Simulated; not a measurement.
**Single-point calculation of SbH$_{3}$**

- system: SbH$_{3}$
- method: RKS revPBE-D4/def2-TZVPPD

The geometry comes from this level: PBE0-D4/def2-TZVP.

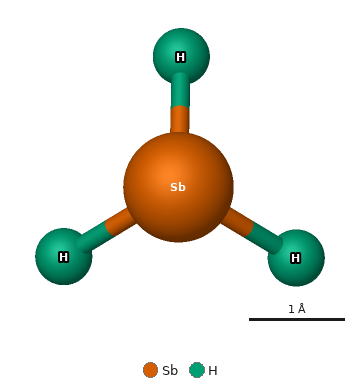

*The structure as given in the input (ball-and-stick view, seen on its broad side). Sticks mark near contacts.*

## The input
```yaml
crystal:
  periodic: [false, false, false]
  atoms:
    - {symbol: Sb, position_ang: [0.212104, 0.697908, 1.572312]}
    - {symbol: H, position_ang: [0.962882, -0.770878, 1.133014]}
    - {symbol: H, position_ang: [-1.293303, 0.164041, 0.969697]}
    - {symbol: H, position_ang: [-0.155503, 0.083334, 3.130216]}
basis:
  gaussian: {orbitals: "def2-TZVPPD.json"}
hamiltonian: {xc: {name: revPBE}, dispersion: d4}
```

Run on 4 threads of Arm Neoverse V1, 23 GiB of memory available, shared host.

Launched with:
```bash
dft run in.yaml --threads 4 --pin off --events-out ev --progress --plain --max-ram 9574MiB
```

## What the program printed
```
Functional definition: revPBE
  name "revPBE"
  cite "Zhang & Yang, Phys. Rev. Lett. 80, 890 (1998) doi:10.1103/PhysRevLett.80.890"
  cite "Perdew, Burke & Ernzerhof, Phys. Rev. Lett. 77, 3865 (1996) doi:10.1103/PhysRevLett.77.3865"
  parameter kappa = 1.245
  parameter beta = 0.06672455060314922
  exchange = pbe_x(kappa = kappa, mu = beta*pi^2/3)
  correlation = pbe_c(beta = beta)
590 factors; their error is unknown
mean field evaluation 1: about -6586.5333 eV, gradient 1.4e1 eV
mean field evaluation 2: about -6586.4779 eV, gradient 1.6e1 eV
mean field evaluation 4: about -6587.2781 eV, gradient 6.9e-1 eV
mean field evaluation 8: about -6587.2675 eV, gradient 3.7e-1 eV
mean field evaluation 16: about -6587.2677 eV, gradient 3.5e-5 eV
mean field -6587.26769700 eV, -242.0776228542 hartree, gradient 3.5e-5 eV, S^2 0.000000; 0 other end points of the search recorded, 0 dependent functions left out
reference -6587.26774331 eV, -242.0776245564 hartree; 13, 13 occupied and 94, 94 virtual orbitals, 590 factors
Total energy: -6587.40565242 eV, -242.0826926225 hartree
```

## Summary

```csv
quantity,value
outcome,converged
total energy,−6587.4057 eV
mean-field energy,−6587.2677 eV
dispersion energy,−0.1379 eV
SCF solution under orbital rotations,stable
peak memory,0.42 GiB
```

The revPBE-D4/def2-TZVPPD run behind this (4 atoms in its input) needed 0.45 s (wall time) on 4 threads of Arm Neoverse V1. The machine was shared, and the program was a development build.
